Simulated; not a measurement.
# Structure of NaCuO₂

NaCuO₂, monoclinic, space group C2/m (No. 12), a = 6.662 Å, b = 2.771 Å, c = 6.122 Å and β = 120.3°. This is the relaxed structure, by PBE.

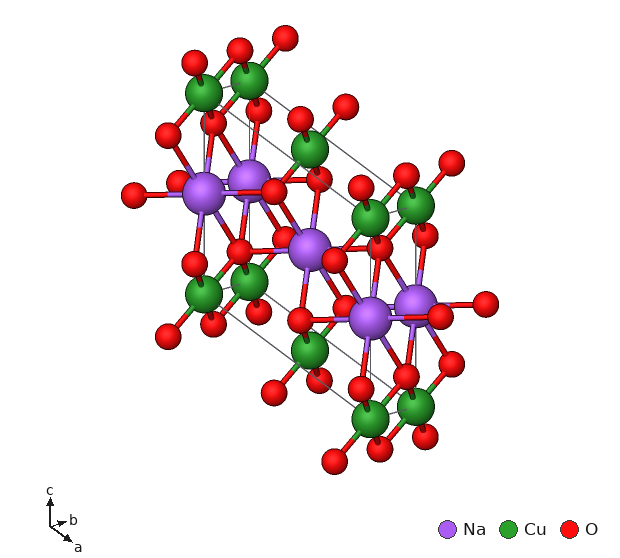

The frame is the conventional cell. Atoms beyond the cell are drawn where they complete the neighbours of those inside.

## Read from the plot

1. How many O atoms surround each Na, and how far away?
2. By how many O atoms is Cu surrounded, and in which shape?
3. And seen from O: to which atoms is it bound?

## Answers

1. Six O, 2.41–2.43 Å away.
2. Four O, in a flat square, 1.85 Å away.
3. To two Cu and three Na.

The run says nothing on whether this crystal structure is the stable one.

The run (cell relaxation, PBE, NaCuO2, 4 atoms, k-mesh 11×11×5, cutoff 420 eV) took 1.7 min on 1 thread of AMD EPYC 7R43 (Zen 3), shared host.
